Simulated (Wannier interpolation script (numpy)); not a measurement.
# The intrinsic spin Hall effect of WSi₂

WSi₂ in the tetragonal space group I4/mmm, a = 3.214 Å and c = 7.830 Å. Bands with spin–orbit coupling from PBE in Quantum ESPRESSO were turned into Wannier functions on 6 × 6 × 6 k-points and interpolated to 90 × 90 × 90 for the sum, with Fermi occupations at 300 K. Here σ^z_xy means spin along z carried along x by a field along y, in units of (ħ/e) S/cm; papers that use ħ/2e print twice the number. Here x lies along a and z along c.

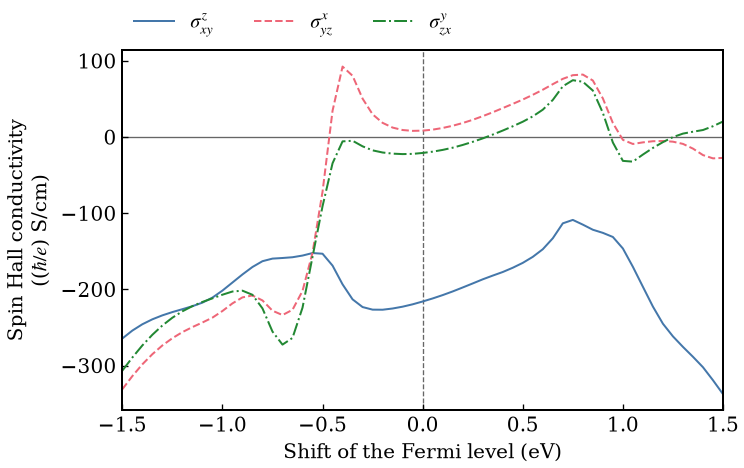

The component σ^z_xy of the neutral crystal, at zero shift, is −216 (ħ/e) S/cm. Within 0.1 eV to either side it stays between −223 and −208 (ħ/e) S/cm. σ^z_xy keeps its sign over the range shown. σ^z_xy lies farthest from zero at +1.50 eV, the edge of the range, with −338 (ħ/e) S/cm. Other potentials or Wannier functions can move such values by a tenth or more. Small kinks in the curve can come from the finite mesh. The other components shown are σ^x_yz = 8 and σ^y_zx = −21 (ħ/e) S/cm at the Fermi level, so the response depends on how spin and current lie to the crystal axes. Shifting the Fermi level leaves the bands as they are, which real doping does only roughly. This is the intrinsic part alone; skew scattering and side jump are left out.

Unless a measurement is named, the values are calculated.

Measured cost of this study's runs, whether or not they are used above (PBE, spin-orbit, Si2W, 3 atoms, cutoff 857.2 eV), on shared hosts:

| program | run | k-mesh | hardware | wall time |
| --- | --- | --- | --- | --- |
| Quantum ESPRESSO's pw.x | SCF | 9×9×9 | 8 MPI ranks of Arm Neoverse V1 | 69 s |
| Quantum ESPRESSO's pw.x | states at fixed density | 6×6×6 | 8 MPI ranks of Arm Neoverse V1 | 6.7 min |
| Wannier interpolation script | sums over meshes up to 90×90×90 | 6×6×6 | 8 threads of Arm Neoverse V1 | 52 s |

Each time is that of one step. Some steps read the files of earlier runs, which need not all be listed here.
